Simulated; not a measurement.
**Run report: Al, single-point calculation**

The run: single-point calculation of Al (Cm, 4 atoms in the cell). Method and program: DFT LDA+D3(BJ), scalar-relativistic, plane waves, PAW, PAW set soft_1, no spin polarisation.

The structure derives from a Materials Project entry. Figures and captions count atoms from 1; the log counts them from 0 in places.

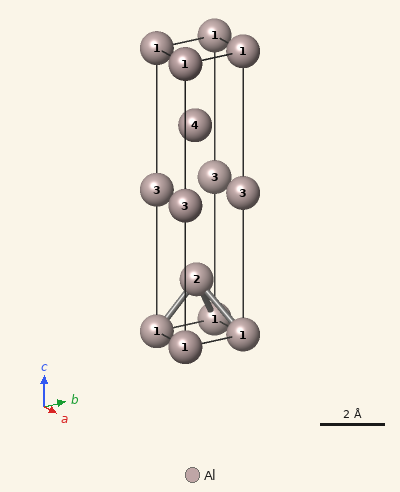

The input geometry (ball-and-stick view of the cell of the calculation, seen slightly off an axis; atoms are numbered from 1 in the order of the input).

Results in brief:

| quantity | value |
| --- | --- |
| outcome | converged |
| space group (tolerance 0.01 Å) | Cm (8) |
| electrons treated | 12 |
| free energy | −2050.7534 eV |
| Fermi energy | 8.493 eV |
| gap on the k-point mesh | none (metallic) |
| pressure | 14.49 GPa |
| largest force (length of the vector) | 7.716 eV/Å |
| hardware | 4 threads of Arm Neoverse V1, 24 GiB of memory available, shared host |
| wall time | 15 s (CPU time 59 s) |
| peak memory | 0.68 GiB |

Remarks:

Notes on the run: the PAW datasets were made with another functional; the dispersion correction has no parameters fitted for this combination and takes those fitted for PBE.

Input:
```yaml
crystal:
  lattice:
    - [2.7749349731, 0.0, 0.0]
    - [-1.3874674866, 2.4031641806, 0.0]
    - [0.0, 0.0, 9.1065785902]
  atoms:
    - { symbol: Al, position: [0.0, 0.0, 0.0] }
    - { symbol: Al, position: [0.275909042, 0.551818084, 0.1742305995] }
    - { symbol: Al, position: [0.0, 0.0, 0.5] }
    - { symbol: Al, position: [0.6666666667, 0.3333333333, 0.75] }
basis:
  ecutwfc: 420
kpoints:
  mp_grid: { grid: [18, 18, 6] }
hamiltonian:
  xc: lda
  pseudopotentials: { kind: paw, paw: { folder: soft_1 } }
  dispersion: d3bj
scf:
  occupations: { method: gaussian, width: 0.15 }
output:
  forces: true
  stress: true
  eigenvalues: true
  write_density: true
  write_potential: true
  elf: true
  volumetric_format: npy
```

Launch command:
```bash
dft run input.yaml --threads 4 --pin off --max-ram 8192MiB --backend cpu --events-out ev --progress --plain --runs-dir out
```

Output:
```
Warning: [file] the record states the generating functional pbe (its physics header spells it `PBE`), which answers neither for hamiltonian.xc's functional nor for the lda family's — results may be inconsistent (PPs are generated against a specific XC)
Warning: the engine holds no damping parameters fitted to this dispersion correction and functional, so the run takes those fitted to pbe (hamiltonian.dispersion, under Limitations)
Engine: dft, aarch64-unknown-linux-gnu
Pseudopotentials: kind: paw
Pseudopotential: Al, paw, valence charge 3, recommended cutoff 420 eV (normal), [file]
Functional definition: SPW92
  exchange = slater_x
  correlation = pw_c
Crystal: 4 atoms, lattice volume = 60.728 Å³
Basis set: ecut = 420 eV, 1195 PW (Γ)
Bands: 10, of which v1, the nominal top of the filled ones, is band 6 counted from 1 (5 counted from 0)
Symmetry: 2 space group operations
Space group: Cm (ITA 8), of the structure as read, at distance tolerance 3.9e-5 Å
k-points: 524 of 1944 (time reversal used)
Non-local potential: Al, projectors of the file, l = 0: 2, l = 1: 2, l = 2: 1
PAW form: soft (Blöchl's): semilocal exchange-correlation on the pseudo side does not see the compensation charge
PAW frozen core: Al, regenerated for the run's functional, and the local potential with it (the file was generated under x = pbe(κ = 0.804, μ = 0.2195149727645171), c = pbe(β = 0.06672455060314922))
PAW one-centre angular grid: Al, 110 points (default); XC on 64 Gauss nodes
Initial density: superposition of atomic densities (chi_scale 0.1, normalization cell)
Initial wavefunctions: pseudopotential atomic-orbital guess
Functional: x = slater, c = lda
SCF iter   1: F=—  HF=-2051.900676 eV  |F-HF|=—  |Δ(HF+E_count)|=         —  Δρ=4.21e-2  dr2=6.32e0  ethr=3.10e-3  ⟨swp⟩=6.3  Hψ=42345  notcnv=0
preconditioner: auto → none  [metal: Δε(μ)=0.005 eV  Ē_g=7.728 eV  σ=0.150 eV  W_gap=0.02  n_scr=6 (ndim 8)  ℏωp=16.5 eV  f_vac=0.000  D(μ)=1.35/eV (n_scr^D=4)  sad-step TF]
SCF iter   2: F=—  HF=-2051.240702 eV  |F-HF|=—  |Δ(HF+E_count)|=   6.60e-1  Δρ=2.76e-2  dr2=3.59e0  ethr=3.10e-3  ⟨swp⟩=2.0  Hψ=10909  notcnv=0  defer=70
SCF iter   3: F=—  HF=-2051.019391 eV  |F-HF|=—  |Δ(HF+E_count)|=   2.21e-1  Δρ=1.63e-2  dr2=2.67e0  ethr=3.10e-3  ⟨swp⟩=3.4  Hψ=14377  notcnv=0  defer=88
SCF iter   4: F=—  HF=-2050.770955 eV  |F-HF|=—  |Δ(HF+E_count)|=   2.48e-1  Δρ=4.72e-3  dr2=1.95e-1  ethr=3.10e-3  ⟨swp⟩=1.9  Hψ=9971  notcnv=0  defer=141
SCF iter   5: F=—  HF=-2050.757405 eV  |F-HF|=—  |Δ(HF+E_count)|=   1.35e-2  Δρ=2.24e-3  dr2=4.04e-2  ethr=1.62e-3  ⟨swp⟩=1.3  Hψ=5821  notcnv=0  defer=144
SCF iter   6: F=—  HF=-2050.753396 eV  |F-HF|=—  |Δ(HF+E_count)|=   4.01e-3  Δρ=7.64e-4  dr2=5.26e-4  ethr=3.37e-4  ⟨swp⟩=1.2  Hψ=7329  notcnv=0  defer=140
SCF iter   7: F=—  HF=-2050.753370 eV  |F-HF|=—  |Δ(HF+E_count)|=   2.56e-5  Δρ=2.01e-4  dr2=5.81e-5  ethr=4.38e-6  ⟨swp⟩=1.7  Hψ=6175  notcnv=0  defer=140
SCF iter   8: F=—  HF=-2050.753363 eV  |F-HF|=—  |Δ(HF+E_count)|=   6.72e-6  Δρ=5.57e-5  dr2=1.28e-6  ethr=4.84e-7  ⟨swp⟩=1.6  Hψ=6439  notcnv=0  defer=138
SCF iter   9: F=—  HF=-2050.753364 eV  |F-HF|=—  |Δ(HF+E_count)|=   4.60e-7  Δρ=9.28e-6  dr2=2.60e-7  ethr=1.07e-8  ⟨swp⟩=2.4  Hψ=8012  notcnv=0  defer=138
SCF iter  10: F=-2050.753364 eV  HF=-2050.753364 eV  |F-HF|=5.94e-9  |Δ(HF+E_count)|=   2.57e-8  Δρ=1.54e-6  dr2=6.40e-9  ethr=8.33e-10  ⟨swp⟩=9.0  Hψ=33047  notcnv=0
SCF 1 converged in 10 iterations: F = -2050.753364 eV  dr2 = 6.40e-9
  greatest PAW one-centre occupation: 0.506 electrons in one spin orbital (limit 2), on the Al atom at site 0 (counted from 0), in its partial waves of l = 0
```

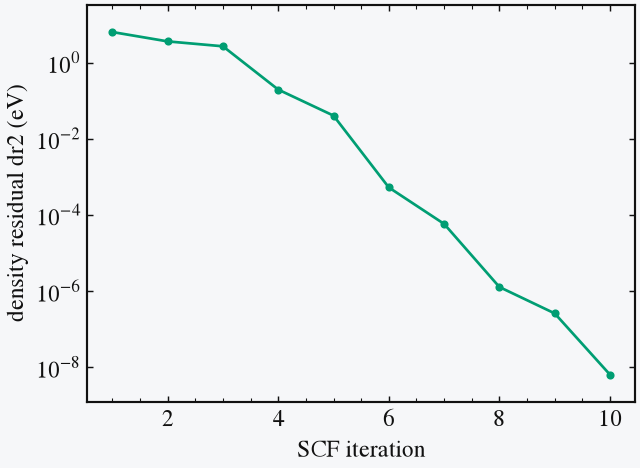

Convergence of the self-consistent field: density residual dr2 against the SCF iteration. The residual falls at every step.

```
SCF converged after 10 iterations
Free energy (F): -2050.753364 eV
Harris-Foulkes:  -2050.753364 eV  (|F-HF|=5.94e-9)
Internal energy: -2050.736343 eV  (E = F + TS)
E sigma→0 (E₀):  -2050.744853 eV
Entropy (-TS):   -0.017021 eV (-4.255 meV/atom)
Fermi energy:    8.492894 eV
--- Per-component energies (eV) ---
  E_band       = 45.299817
  E_kinetic    = 99.474705
  E_local      = 11.047159  (includes V_loc(G=0)·N_el)
  E_nonlocal   = 46.432301
  E_hartree    = 13.870300
  E_xc         = -153.417538
  E_vxc        = -122.547896  (∫ρ·V_xc dr)
  E_paw        = -1782.572698  (= ΣΔE_a)
  E_vpaw       = -16.847348  (= ΣTr[D̂ρ^β])
  E_aug_tail   = -0.000018  (compensation charges beyond the density's cutoff)
  E_ewald      = -284.320385
  E_disp       = -1.473035  (pairwise vdW)
  E_core_change = 0.222866  (= ΣΔE_core)
  E_smearing   = -0.017021  (= −TS)
  E_closure    = 0.000000  (closes the sum)
  Σ components = -2050.753364   (vs F -2050.753364, Δ=0.00e0)
--- Forces (eV/Å), atoms counted from 1 ---
  atom   1  Al     0.00000000    -2.23558476    -6.64678562
  atom   2  Al    -0.00000000     2.26206219     7.37720547
  atom   3  Al     0.00000000    -0.00774068    -0.73182192
  atom   4  Al     0.00000000    -0.01873638     0.00138878
  max |Σ_I F_I| component: 1.33e-5 eV/Å
--- Stress (GPa, compression-positive) ---
        5.480180      -0.000000      -0.000000
       -0.000000      14.253861       9.335743
       -0.000000       9.335743      23.743229
  P = ⅓ Tr σ = 14.4924 GPa (144.924 kbar)
--- Band table (eV; the first three rows and the last of 524) ---
  k-point 0: bands = ["-3.8122", "-1.9936", "-0.4509", "3.9054", "4.1541", "11.8228", "12.3648", "18.0739", "18.3442", "18.5030"]
  k-point 1: bands = ["-3.7995", "-2.0858", "-0.2522", "3.0051", "5.1558", "10.5571", "13.6869", "18.0615", "18.3459", "18.5053"]
  k-point 2: bands = ["-3.7726", "-2.2405", "0.2023", "2.1387", "6.3452", "9.1381", "15.2717", "17.9349", "18.3495", "18.5099"]
  k-point 523: bands = ["0.8536", "2.5753", "4.3399", "6.0031", "7.0136", "7.7114", "8.0759", "8.9054", "9.6336", "10.5249"]
```

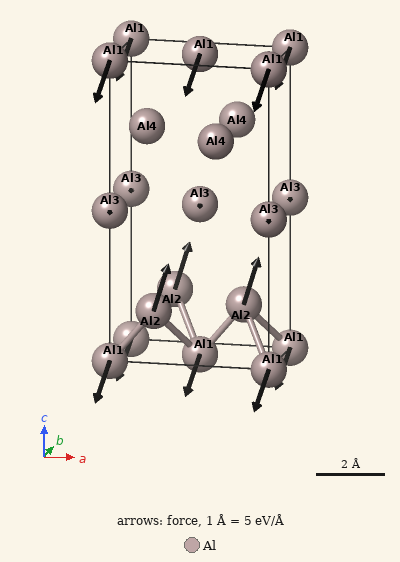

Forces on the atoms as black arrows (ball-and-stick view of the cell 2 times as large as that of the calculation, set on its symmetry axes, seen slightly off an axis; atoms are numbered from 1 in the order of the input); the smallest are left out. The largest act on Al2 (7.72 eV/Å); Al1 (7.01 eV/Å). The geometry is not a stationary point of this energy.

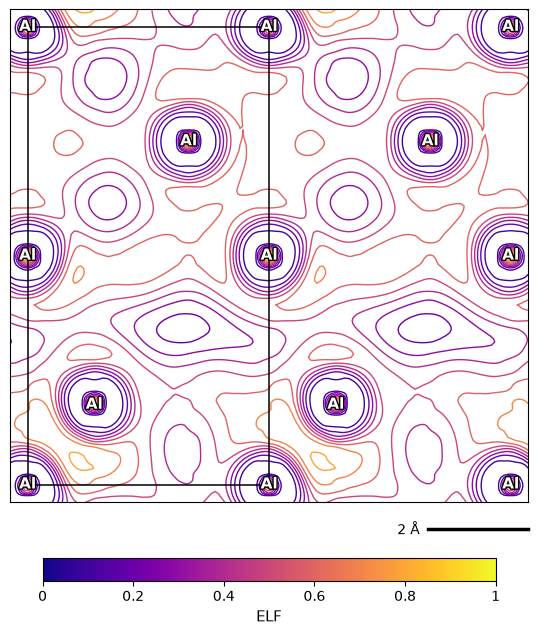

ELF on the (010) plane of the conventional cell. The section cuts through Al sites. Core electrons are frozen (PAW), so the fields are smoothed inside the atomic spheres.
